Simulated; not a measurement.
## Run report: CH8Cl2OSi2, single-point calculation

CH8Cl2OSi2, computed with RKS PBE0-D4/def2-TZVPP.

The geometry is the product side of a reaction. The reaction was set up to form Si1–O7 and Si2–H6 and to break Si1–Si2 and H6–O7 (atoms counted from 1 in the order of the input); sticks are drawn by distance alone. The geometry comes from this level: PBE0-D4/def2-TZVP.

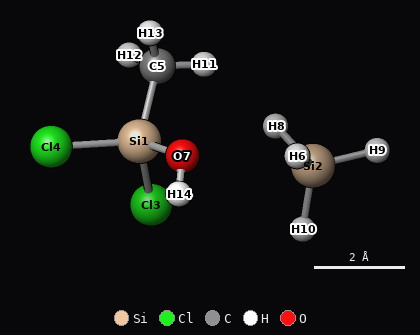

The input geometry (ball-and-stick view, seen at a tilt; atoms are numbered from 1 in the order of the input). Bond lengths as drawn: Cl–Si 2.05 Å, C–H 1.09 Å, C–Si 1.84 Å, H–O 0.96 Å, H–Si 1.48 to 1.49 Å and O–Si 1.63 Å.

**Input**
```yaml
crystal:
  periodic: [false, false, false]
  atoms:
    - {symbol: Si, position_ang: [-1.418707, 0.786155, -0.575384]}
    - {symbol: Si, position_ang: [1.676302, -1.960472, 0.931054]}
    - {symbol: Cl, position_ang: [-1.262934, -1.144500, -1.258813]}
    - {symbol: Cl, position_ang: [-2.960998, 1.640658, -1.623150]}
    - {symbol: C, position_ang: [0.147799, 1.706325, -0.844086]}
    - {symbol: H, position_ang: [0.791399, -0.988641, 1.621687]}
    - {symbol: O, position_ang: [-1.759562, 0.784858, 1.014022]}
    - {symbol: H, position_ang: [2.180140, -1.358160, -0.329605]}
    - {symbol: H, position_ang: [2.830127, -2.283442, 1.809898]}
    - {symbol: H, position_ang: [0.923009, -3.201771, 0.627585]}
    - {symbol: H, position_ang: [0.960468, 1.227119, -0.294616]}
    - {symbol: H, position_ang: [0.402780, 1.723403, -1.904772]}
    - {symbol: H, position_ang: [0.040165, 2.734052, -0.491007]}
    - {symbol: H, position_ang: [-2.549890, 0.334419, 1.317188]}
basis:
  gaussian: {orbitals: def2-TZVPP}
hamiltonian: {xc: pbe0, dispersion: d4}
output: {orbitals: {seedname: orbitals}}
```

Run on 4 CPU threads and a GPU, shared host.

Run as:
```bash
dft run in.yaml --threads 4 --pin off --events-out ev --progress --plain --max-ram 66560MiB --backend cuda --devices 0, --max-vram 37GiB
```

**Log**
```
Functional definition: PBE0
  name "PBE0"
  cite "Adamo & Barone, J. Chem. Phys. 110, 6158 (1999) doi:10.1063/1.478522"
  cite "Perdew, Burke & Ernzerhof, Phys. Rev. Lett. 77, 3865 (1996) doi:10.1103/PhysRevLett.77.3865"
  parent pbe
  parameter a = 0.25
  parameter kappa = 0.804
  parameter beta = 0.06672455060314922
  exchange = (1 - a)*pbe_x(kappa = kappa, mu = beta*pi^2/3) + a*exact_x
  correlation = pbe_c(beta = beta)
2035 factors; their error is unknown
mean field evaluation 1: about -43994.7731 eV, gradient 6.9e1 eV
mean field evaluation 2: about -43986.2585 eV, gradient 9.4e1 eV
mean field evaluation 4: about -44003.5851 eV, gradient 4.0e0 eV
mean field evaluation 8: about -44003.6166 eV, gradient 6.8e-2 eV
mean field evaluation 16: about -44003.7142 eV, gradient 3.1e-5 eV
mean field -44003.71421416 eV, -1617.1066705817 hartree, gradient 3.1e-5 eV, S^2 0.000000; 0 other end points of the search recorded, 0 dependent functions left out
reference -44003.71425479 eV, -1617.1066720748 hartree; 42, 42 occupied and 300, 300 virtual orbitals, 2035 factors
Total energy: -44004.05036904 eV, -1617.1190240456 hartree
```

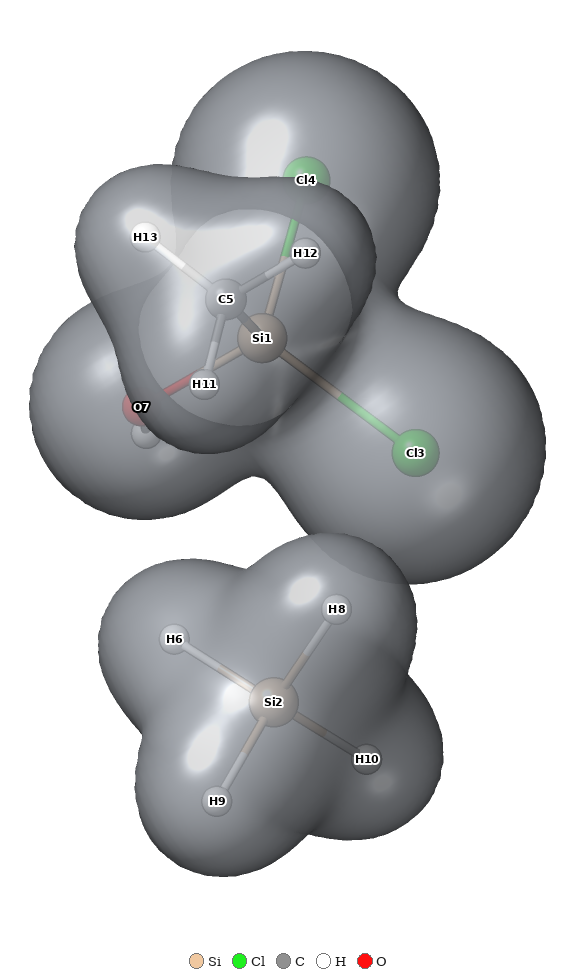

Isosurface of the total electron density at 0.1 e/Å³ (grey), seen at an oblique angle. At this value the surface falls into two separate pieces. It is pinched off along the Si···Cl (3.76 Å) contacts. On the grid the lowest density along these lines, outside the cores, is 0.03 e/Å³ (Si···Cl, 3.76 Å), 1.1 e/Å³ (Si–O, 1.63 Å), 0.93 e/Å³ (C–Si, 1.84 Å) and 0.68 e/Å³ (Si–Cl, 2.05 Å).

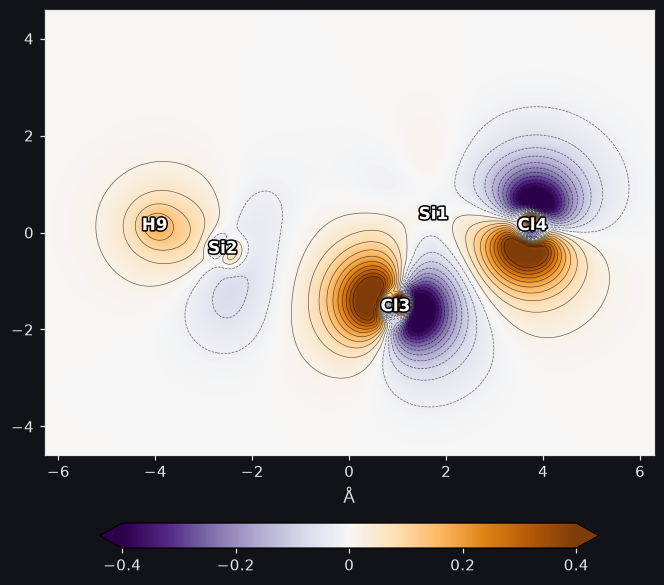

The HOMO on the plane of atoms Cl3, Si1 and Cl4 (values in Å⁻³ᐟ²; the overall sign is arbitrary). Its energy is −8.99 eV.

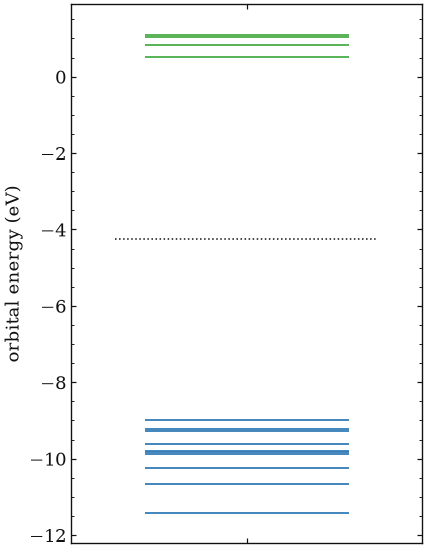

Orbital energies near the frontier; the dotted line parts filled from empty levels, and levels within 0.02 eV of each other stand side by side. Highest filled −8.99 eV, lowest empty 0.51 eV, 9.50 eV apart.

**Results in brief**

- outcome: converged
- total energy: −44004.0504 eV
- mean-field energy: −44003.7143 eV
- dispersion energy: −0.3361 eV
- SCF solution under orbital rotations: stable
- HOMO: −8.99 eV
- LUMO: 0.51 eV
- wall time: 9 s (CPU time 8.3 s)
- peak memory: 0.86 GiB

Hardware used: one NVIDIA H100 GPU, with 4 threads of AMD EPYC 7R13. The machine and GPU were shared with other jobs. The program was a development build.
